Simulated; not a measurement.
# Run report: Ga$_{3}$As$_{3}$CO, single-point calculation

The run: single-point calculation of Ga$_{3}$As$_{3}$CO (slab, 8 atoms in the cell). Method and program: DFT PBE+D3(BJ), scalar-relativistic, plane waves, PAW, PAW set soft_1, no spin polarisation.

The structure derives from an entry of the Crystallography Open Database. Figures and captions count atoms from 1; the log counts them from 0 in places.

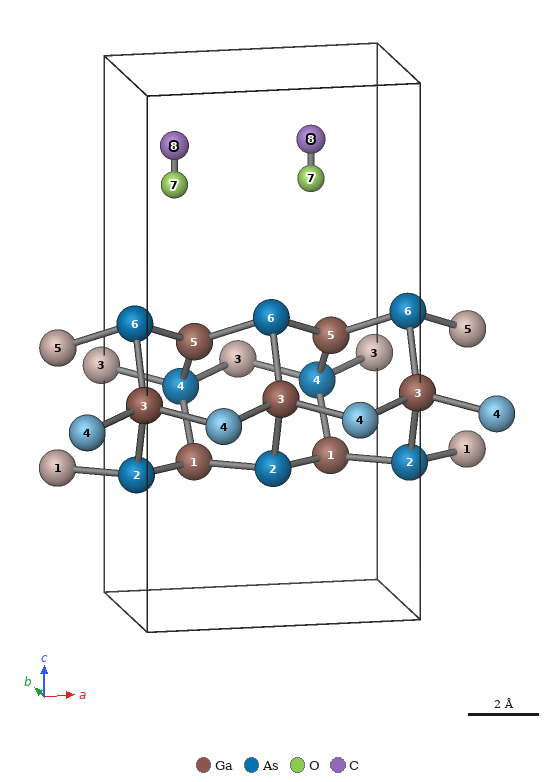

*The input geometry (ball-and-stick view of the 2 × 1 repeat of the cell, with the vacuum cut short, seen slightly off an axis; neighbours outside the cell are drawn fainter; atoms are numbered from 1 in the order of the input).*

**Input**
```yaml
crystal:
  lattice:
    - [4.0137031111, 0.0, 0.0]
    - [0.0, 5.6762333751, 0.0]
    - [0.0, 0.0, 23.3352699083]
  atoms:
    - { symbol: Ga, position: [0.5, 0.5, 0.1714143447] }
    - { symbol: As, position: [0.0, 0.25, 0.1714143447] }
    - { symbol: Ga, position: [0.0, 0.0653835255, 0.2680035048] }
    - { symbol: As, position: [0.5, 0.8102208698, 0.2504948966] }
    - { symbol: Ga, position: [0.5, 0.4894639609, 0.3228546357] }
    - { symbol: As, position: [0.0, 0.2887573198, 0.3593388866] }
    - { symbol: O, position: [0.5, 0.9554239865, 0.4964703624] }
    - { symbol: C, position: [0.5, 0.9554239865, 0.5457519865] }
basis:
  ecutwfc: 420
kpoints:
  mp_grid: { grid: [7, 5, 1] }
hamiltonian:
  xc: pbe
  pseudopotentials: { kind: paw, paw: { folder: soft_1 } }
  dispersion: d3bj
scf:
  occupations: { method: gaussian, width: 0.05 }
output:
  forces: true
  eigenvalues: true
  write_density: true
  write_potential: true
  elf: true
  volumetric_format: npy
efield:
  axis: 3
  dipole_correction: true
  ramp_width: 0.04
```

Run on 2 threads of Intel Xeon (Sapphire Rapids), 32 GiB of memory available, shared host.

Launch command:
```bash
dft run input.yaml --threads 2 --pin off --max-ram 6144MiB --backend cpu --events-out ev --progress --plain --runs-dir out
```

**What the program printed**
```
Engine: dft, x86_64-unknown-linux-gnu
Pseudopotentials: kind: paw
Pseudopotential: Ga, paw, valence charge 13, recommended cutoff 420 eV (normal), [file]
Pseudopotential: As, paw, valence charge 15, recommended cutoff 420 eV (normal), [file]
Pseudopotential: O, paw, valence charge 6, recommended cutoff 420 eV (normal), [file]
Pseudopotential: C, paw, valence charge 4, recommended cutoff 420 eV (normal), [file]
Functional definition: PBE
  parameter kappa = 0.804
  parameter beta = 0.06672455060314922
  exchange = pbe_x(kappa = kappa, mu = beta*pi^2/3)
  correlation = pbe_c(beta = beta)
Crystal: 8 atoms, lattice volume = 531.641 Å³
Basis set: ecut = 420 eV, 10439 PW (Γ), exchange–correlation on 54×80×320 points (8 copies of the dense FFT grid, shifted against one another)
Bands: 57, of which v1, the nominal top of the filled ones, is band 47 counted from 1 (46 counted from 0)
Symmetry: 2 space group operations
Space group: Pm (ITA 6), of the structure as read, at distance tolerance 8.1e-5 Å
k-points: 12 of 35 (time reversal used)
Non-local potential: Ga, projectors of the file, l = 0: 2, l = 1: 2, l = 2: 3, l = 3: 1
Non-local potential: As, projectors of the file, l = 0: 2, l = 1: 2, l = 2: 3, l = 3: 1
Non-local potential: O, projectors of the file, l = 0: 2, l = 1: 2, l = 2: 1
Non-local potential: C, projectors of the file, l = 0: 2, l = 1: 2, l = 2: 1
PAW form: soft (Blöchl's): semilocal exchange-correlation on the pseudo side does not see the compensation charge
PAW one-centre angular grid: Ga, 590 points (default); XC on 64 Gauss nodes
PAW one-centre angular grid: As, 590 points (default); XC on 64 Gauss nodes
PAW one-centre angular grid: O, 110 points (default); XC on 64 Gauss nodes
PAW one-centre angular grid: C, 110 points (default); XC on 64 Gauss nodes
Initial wavefunctions: pseudopotential atomic-orbital guess
Functional: x = pbe(κ = 0.804, μ = 0.2195149727645171), c = pbe(β = 0.06672455060314922)
SCF iter   1: F=—  HF=-26736.962887 eV  |F-HF|=—  |Δ(HF+E_count)|=         —  Δρ=3.23e-2  dr2=5.59e0  ethr=3.10e-3  p=0.000 e·Å  D=1.28e-6 V/Å  ΔV_dip=-0.00 eV  dr2_dipole=3.52e-3  V_vac-E_F(+/−)=5.72/5.72 eV  ⟨swp⟩=7.2  Hψ=2888  notcnv=0
efield: sawtooth ramp at fractional position 0.8386 (placed from the atoms, in the widest stretch of the axis that holds none; the zero of the levels goes with the place), width 0.0400; the density the first Hamiltonian is built on has a dipole p = 0.000 e·Å; the dipole correction subtracts the counter field D = 1.28e-6 V/Å, which shifts the + side's vacuum level by -0.00 eV against the − side's; the planar-averaged density in the ramp window peaks in size at 2.0e-6 e/Å³
preconditioner: auto → Resta (q_TF=auto, 2.044 Å⁻¹)  ε∞=2.0  [insulator: Δε(μ)=1.127 eV  Ē_g=12.764 eV  σ=0.050 eV  W_gap=1.00  n_scr=78 (ndim 8)  ℏωp=12.7 eV  f_vac=0.600  D(μ)=0.00/eV (n_scr^D=0)  ε∞_Penn≈2.0  vacuum switching on, ρ_ref=1.2e-2 e/Å³]
SCF iter   2: F=—  HF=-26735.682876 eV  |F-HF|=—  |Δ(HF+E_count)|=    1.28e0  Δρ=1.77e-2  dr2=1.35e0  ethr=3.10e-3  p=-0.035 e·Å  D=-1.19e-2 V/Å  ΔV_dip=0.28 eV  dr2_dipole=2.10e-3  V_vac-E_F(+/−)=5.00/4.72 eV  ⟨swp⟩=3.0  Hψ=1350  notcnv=0  defer=33
SCF iter   3: F=—  HF=-26735.562277 eV  |F-HF|=—  |Δ(HF+E_count)|=   1.21e-1  Δρ=1.13e-2  dr2=8.92e-1  ethr=1.44e-3  p=-0.043 e·Å  D=-1.47e-2 V/Å  ΔV_dip=0.34 eV  dr2_dipole=2.95e-2  V_vac-E_F(+/−)=5.21/4.87 eV  ⟨swp⟩=3.0  Hψ=1318  notcnv=0  defer=36
SCF iter   4: F=—  HF=-26735.433884 eV  |F-HF|=—  |Δ(HF+E_count)|=   1.28e-1  Δρ=3.01e-3  dr2=1.65e-1  ethr=9.49e-4  p=-0.116 e·Å  D=-3.94e-2 V/Å  ΔV_dip=0.92 eV  dr2_dipole=4.71e-2  V_vac-E_F(+/−)=5.27/4.36 eV  ⟨swp⟩=3.0  Hψ=1333  notcnv=0  defer=33
SCF iter   5: F=—  HF=-26735.420747 eV  |F-HF|=—  |Δ(HF+E_count)|=   1.31e-2  Δρ=2.06e-3  dr2=4.72e-2  ethr=1.75e-4  p=-0.037 e·Å  D=-1.25e-2 V/Å  ΔV_dip=0.29 eV  dr2_dipole=1.38e-2  V_vac-E_F(+/−)=4.86/4.57 eV  ⟨swp⟩=3.3  Hψ=897  notcnv=0  defer=33
SCF iter   6: F=—  HF=-26735.415921 eV  |F-HF|=—  |Δ(HF+E_count)|=   4.83e-3  Δρ=7.89e-4  dr2=4.00e-3  ethr=5.03e-5  p=-0.060 e·Å  D=-2.05e-2 V/Å  ΔV_dip=0.48 eV  dr2_dipole=5.70e-4  V_vac-E_F(+/−)=4.95/4.47 eV  ⟨swp⟩=2.0  Hψ=994  notcnv=0  defer=33
SCF iter   7: F=—  HF=-26735.416109 eV  |F-HF|=—  |Δ(HF+E_count)|=   1.88e-4  Δρ=2.41e-4  dr2=2.97e-4  ethr=4.25e-6  p=-0.065 e·Å  D=-2.20e-2 V/Å  ΔV_dip=0.51 eV  dr2_dipole=3.26e-5  V_vac-E_F(+/−)=4.95/4.44 eV  ⟨swp⟩=2.6  Hψ=905  notcnv=0  defer=33
SCF iter   8: F=—  HF=-26735.416255 eV  |F-HF|=—  |Δ(HF+E_count)|=   1.46e-4  Δρ=7.31e-5  dr2=2.19e-5  ethr=3.16e-7  p=-0.066 e·Å  D=-2.25e-2 V/Å  ΔV_dip=0.53 eV  dr2_dipole=1.17e-7  V_vac-E_F(+/−)=4.96/4.43 eV  ⟨swp⟩=2.0  Hψ=1035  notcnv=0  defer=33
SCF iter   9: F=—  HF=-26735.416296 eV  |F-HF|=—  |Δ(HF+E_count)|=   4.08e-5  Δρ=2.07e-5  dr2=2.12e-6  ethr=2.32e-8  p=-0.066 e·Å  D=-2.26e-2 V/Å  ΔV_dip=0.53 eV  dr2_dipole=5.72e-9  V_vac-E_F(+/−)=4.96/4.43 eV  ⟨swp⟩=2.0  Hψ=1028  notcnv=0  defer=33
SCF iter  10: F=—  HF=-26735.416297 eV  |F-HF|=—  |Δ(HF+E_count)|=   1.52e-6  Δρ=6.89e-6  dr2=2.15e-7  ethr=2.26e-9  p=-0.066 e·Å  D=-2.26e-2 V/Å  ΔV_dip=0.53 eV  dr2_dipole=1.92e-9  V_vac-E_F(+/−)=4.96/4.43 eV  ⟨swp⟩=2.0  Hψ=1035  notcnv=0  defer=33
SCF iter  11: F=-26735.416297 eV  HF=-26735.416298 eV  |F-HF|=6.21e-8  |Δ(HF+E_count)|=   1.29e-7  Δρ=2.32e-6  dr2=6.14e-8  ethr=1.06e-10  p=-0.066 e·Å  D=-2.26e-2 V/Å  ΔV_dip=0.53 eV  dr2_dipole=5.51e-13  V_vac-E_F(+/−)=4.96/4.43 eV  ⟨swp⟩=18.6  Hψ=5365  notcnv=0
SCF 1 converged in 11 iterations: F = -26735.416297 eV  dr2 = 6.14e-8
  greatest PAW one-centre occupation: 0.999 electrons in one spin orbital (limit 2), on the As atom at site 5 (counted from 0), in its partial waves of l = 2
```

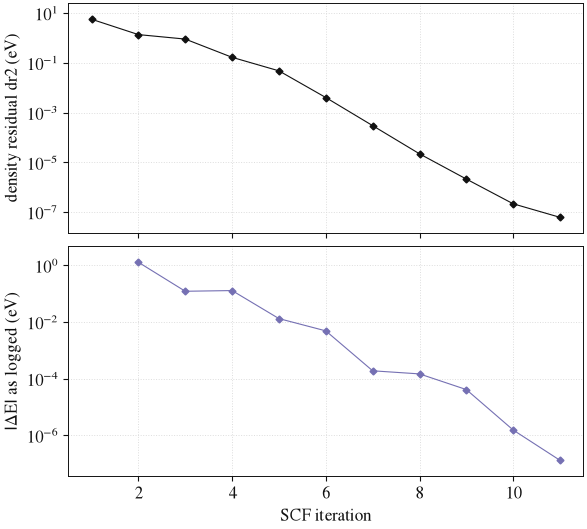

*Convergence of the self-consistent field: density residual dr2 and size of the energy change against the SCF iteration.*

The residual falls at every step.

```
WARN: The output density's exchange-correlation potential varies sharply where the density is thin. Do not read a vacuum level from v_tot or v_xc, or from such a field of the output density. On a cell that repeats whose density bears no net charge and no dipole along the vacuum's axis use v_es (v_loc + v_h of the components); under efield.dipole_correction with no amplitude use v_es + v_field, which holds any external_charges[].barrier, or the levels of the report's work_function block, which leave it out; under a non-zero efield.amplitude the vacuum is tilted and has no level; on a cell that repeats and bears such a dipole with no correction it is tilted too, and efield.dipole_correction with no amplitude gives each side of its ramp a level where efield: is served; in a cell that repeats whose density bears a net charge (total_charge, or a fill off its count) it is curved and has none; of a slab under crystal.periodic whose density bears no net charge use v_es, which has a level on each side, short of where the two are joined; of another it falls or rises all the way out and has none; of a slab beside external_charges read slab_vacuum_level instead, which it has where they leave it neutral. The grid or the basis barely resolves most such structure, and the values can differ between equally converged runs; as a rule a tighter scf.convergence.dr2_threshold does not remove it. Where the density itself ripples (under the LDA too) a higher basis.ecutwfc lessens it. The files hold the spikes' plane waves up to the density's cutoff. Files: v_tot_of_output_density and the like, and their columns of v_z.tsv (output.write_potential); v_xc_of_output_density and the like, and their columns of v_comp_z.tsv (output.write_potential_components). Measured: with its Gaussian average of σ = 0.25 Å subtracted twice, the exchange-correlation potential is over 0.1 eV at 2682 of the grid points where the equally averaged density (valence and model cores) is under 1e-3 e/Å³, and 1.50 eV at the most among them, at an averaged density of 1.0e-4 e/Å³. The input density's (outcome.potential() and, of a run that writes arrays, v_tot and v_xc) is over 0.1 eV, so measured, at 2680 points of its own thin density, 1.50 eV at the most. See output.write_potential in the manual, Limitations
SCF converged after 11 iterations
Free energy (F): -26735.416297 eV
Harris-Foulkes:  -26735.416298 eV  (|F-HF|=6.21e-8)
Internal energy: -26735.416297 eV  (E = F + TS)
E sigma→0 (E₀):  -26735.416297 eV
Fermi energy:    -1.026542 eV
Dipole field:    D = -0.022611 V/Å  (p = -0.066432 e·Å, saw-weighted, corrected)
Work function:   Φ+ = 4.9565 eV   Φ− = 4.4288 eV
Levels:          The Fermi level and band energies are counted from a zero that moves with the ramp; work functions are not
--- Per-component energies (eV) ---
  E_band       = -1823.018752
  E_kinetic    = 864.280327
  E_local      = -71972.098715  (includes V_loc(G=0)·N_el)
  E_nonlocal   = -1385.192625
  E_hartree    = 36396.868040
  E_xc         = -511.747962
  E_vxc        = -526.770711  (∫ρ·V_xc dr)
  E_paw        = -12268.590692  (= ΣΔE_a)
  E_vpaw       = -1593.338956  (= ΣTr[D̂ρ^β])
  E_aug_tail   = 0.000112  (compensation charges beyond the density's cutoff)
  E_efield     = 0.000751  (sawtooth field / dipole correction)
  E_vefield    = -3.647985  (∫n·V_field dr)
  E_ewald      = 22142.322388
  E_disp       = -1.257921  (pairwise vdW)
  E_smearing   = -0.000000  (= −TS)
  E_closure    = -0.000000  (closes the sum)
  Σ components = -26735.416297   (vs F -26735.416297, Δ=0.00e0)
--- Forces (eV/Å), atoms counted from 1 ---
  atom   1  Ga     0.00000000    -0.32106334     1.04216318
  atom   2  As     0.00000000     0.33051993    -1.04522957
  atom   3  Ga     0.00000000    -0.00663377     0.01369312
  atom   4  As     0.00000000     0.00212205    -0.00491647
  atom   5  Ga     0.00000000     0.00188311     0.01350877
  atom   6  As     0.00000000    -0.00297854     0.01936069
  atom   7  O      0.00000000    -0.00985836     1.51169415
  atom   8  C      0.00000000     0.00601216    -1.55024419
  max |Σ_I F_I| component: 2.97e-5 eV/Å
--- Band table (eV; the first three rows and the last of 12) ---
  k-point 0: bands = ["-36.4666", "-36.4564", "-36.4513", "-36.4374", "-36.4358", "-36.0477", "-36.0388", "-36.0140", "-36.0011", "-35.9919", "-35.9582", "-35.9572", "-35.8809", "-35.8689", "-35.8469", "-25.4641", "-16.1851", "-16.1349", "-16.1183", "-16.0893", "-16.0639", "-16.0535", "-16.0221", "-15.9969", "-15.9885", "-15.9673", "-15.8984", "-15.8455", "-15.8414", "-15.8073", "-15.8053", "-13.1044", "-11.8556", "-11.1750", "-10.5848", "-8.1033", "-7.9793", "-7.3548", "-5.6890", "-5.5915", "-4.7235", "-3.8893", "-3.2026", "-2.5483", "-2.1133", "-2.0901", "-1.2290", "-0.4731", "0.4001", "1.0821", "1.3689", "1.6811", "1.7935", "1.9367", "2.6780", "3.1862", "3.3118"]
  k-point 1: bands = ["-36.4666", "-36.4564", "-36.4513", "-36.4374", "-36.4358", "-36.0477", "-36.0388", "-36.0140", "-36.0011", "-35.9919", "-35.9582", "-35.9572", "-35.8809", "-35.8689", "-35.8469", "-25.4641", "-16.1866", "-16.1347", "-16.1187", "-16.0888", "-16.0637", "-16.0536", "-16.0210", "-15.9963", "-15.9877", "-15.9674", "-15.9006", "-15.8466", "-15.8419", "-15.8069", "-15.8051", "-12.9744", "-11.8447", "-11.4236", "-10.5850", "-8.1076", "-7.9791", "-7.1692", "-5.9399", "-5.5898", "-4.8653", "-3.4297", "-3.0653", "-2.6002", "-2.0979", "-2.0194", "-1.4835", "-0.1932", "0.3889", "0.9916", "1.2908", "1.4923", "1.7946", "1.8160", "2.4784", "3.3540", "3.4894"]
  k-point 2: bands = ["-36.4666", "-36.4564", "-36.4513", "-36.4374", "-36.4358", "-36.0477", "-36.0388", "-36.0140", "-36.0011", "-35.9919", "-35.9582", "-35.9572", "-35.8809", "-35.8689", "-35.8469", "-25.4640", "-16.1889", "-16.1343", "-16.1193", "-16.0879", "-16.0634", "-16.0537", "-16.0190", "-15.9953", "-15.9865", "-15.9676", "-15.9041", "-15.8485", "-15.8429", "-15.8062", "-15.8047", "-12.6163", "-12.0351", "-11.7405", "-10.5850", "-8.1145", "-7.9787", "-6.8404", "-6.3213", "-5.5802", "-5.0126", "-3.0840", "-2.6882", "-2.2777", "-2.1200", "-1.9848", "-1.7530", "-0.4784", "0.3678", "0.8748", "1.1872", "1.5994", "1.7966", "1.9373", "2.5787", "3.6271", "3.7437"]
  k-point 11: bands = ["-36.4664", "-36.4563", "-36.4516", "-36.4363", "-36.4361", "-36.0466", "-36.0390", "-36.0144", "-36.0010", "-35.9916", "-35.9576", "-35.9573", "-35.8808", "-35.8692", "-35.8465", "-25.4555", "-16.1672", "-16.1179", "-16.1121", "-16.0955", "-16.0827", "-16.0819", "-16.0481", "-15.9914", "-15.9884", "-15.9486", "-15.8922", "-15.8637", "-15.8313", "-15.8158", "-15.7979", "-11.7456", "-11.3692", "-10.9634", "-10.5552", "-8.2011", "-8.0833", "-7.5911", "-7.1141", "-7.0194", "-5.3894", "-4.0730", "-4.0035", "-3.3499", "-3.1788", "-2.1987", "-1.7569", "-0.7743", "1.0435", "1.0543", "1.2878", "1.4177", "1.8663", "2.4595", "3.5514", "3.7833", "4.0994"]
```

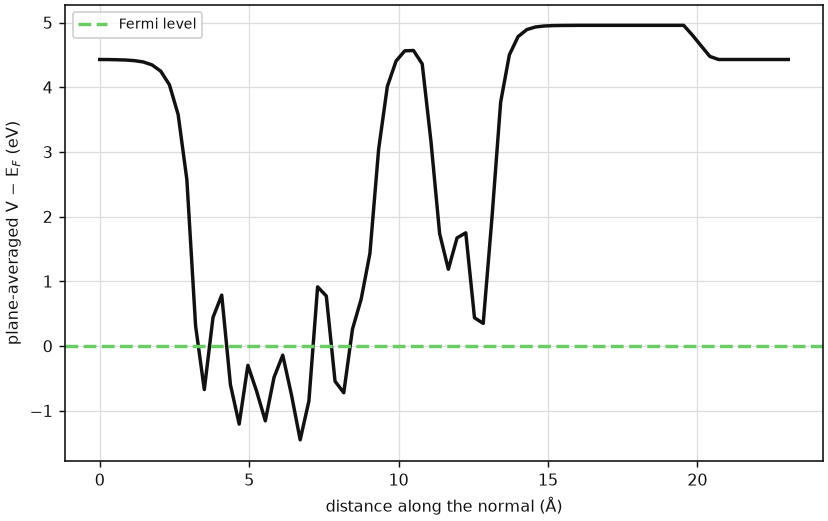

*Plane average of the electrostatic potential energy of an electron across the cell, from the Fermi level.*

The vacuum level lies 4.96 eV above the Fermi level on the upper side and 4.43 eV on the lower.

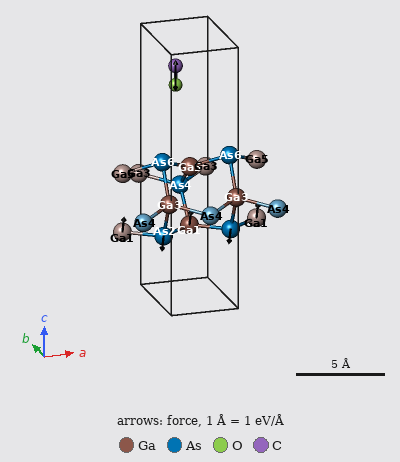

*Forces on the atoms as black arrows (ball-and-stick view of the cell of the calculation, with the vacuum cut short, seen slightly off an axis; neighbours outside the cell are drawn fainter; atoms are numbered from 1 in the order of the input); the smallest are left out.*

The largest act on C8 (1.55 eV/Å); O7 (1.51 eV/Å); As2 (1.10 eV/Å); Ga1 (1.09 eV/Å). The geometry is not a stationary point of this energy.

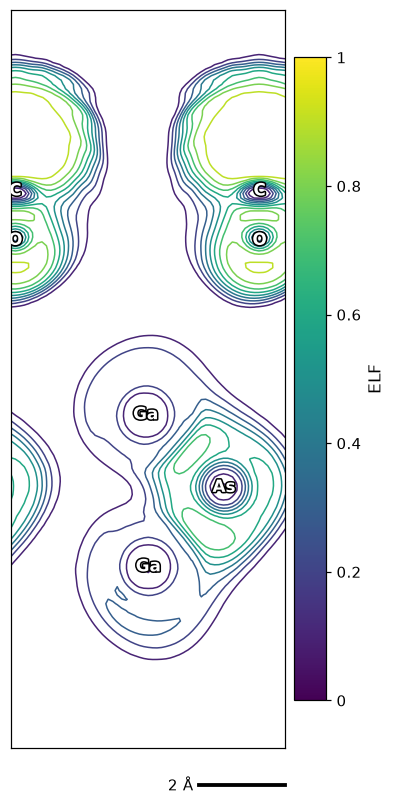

*Electron localisation function on the (100) plane of the calculation cell, a cut from vacuum to vacuum.*

C–O (1.15 Å): the ELF peaks at about 0.85 between the atoms (inside overlapping PAW spheres, so only a guide); a double or triple bond. Ga–As (2.48 Å): the ELF peaks at about 0.75 between the atoms (a covalent bond). Ga–As (2.48 Å): the ELF peaks at about 0.75 between the atoms, which marks a shared electron pair. Ga–As (2.55 Å): the ELF peaks at about 0.75 between the atoms (a covalent bond). The fields are those of the smooth PAW valence density.

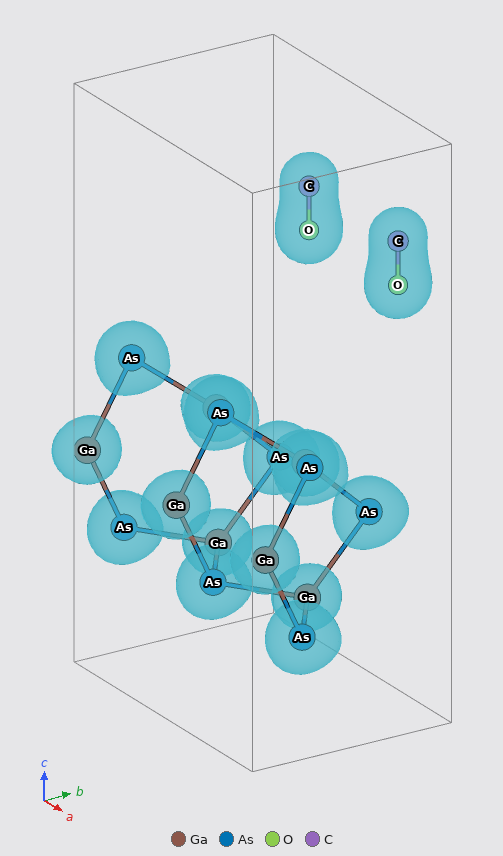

*Isosurface of the valence electron density at 0.6 e/Å³ (cyan), seen at an oblique angle. Sticks mark near contacts.*

At this value the density breaks into separate islands; it holds about 75 % of the electrons treated as valence (semicore included). It is pinched off along the Ga–As (2.46 Å), Ga–As (2.51 Å) and Ga–As (2.55 Å) contacts. On the grid the lowest density along these lines, outside the cores, is 3.7 e/Å³ (C–O, 1.15 Å), 0.47 e/Å³ (Ga–As, 2.46 Å), 0.43 e/Å³ (Ga–As, 2.51 Å) and 0.39 e/Å³ (Ga–As, 2.55 Å).

**Summary**

| quantity | value |
| --- | --- |
| outcome | converged |
| electrons treated | 94 |
| free energy | −26735.4163 eV |
| work function, top face | 4.96 eV |
| work function, bottom face | 4.43 eV |
| Fermi energy | −1.027 eV |
| gap on the k-point mesh | 0.41 eV |
| work function (upper face) | 4.96 eV |
| largest force (length of the vector) | 1.550 eV/Å |
| wall time | 18 s (CPU time 35 s) |
| peak memory | 0.9 GiB |

Warnings of the run: the exchange-correlation potential is rough where the density is thin.
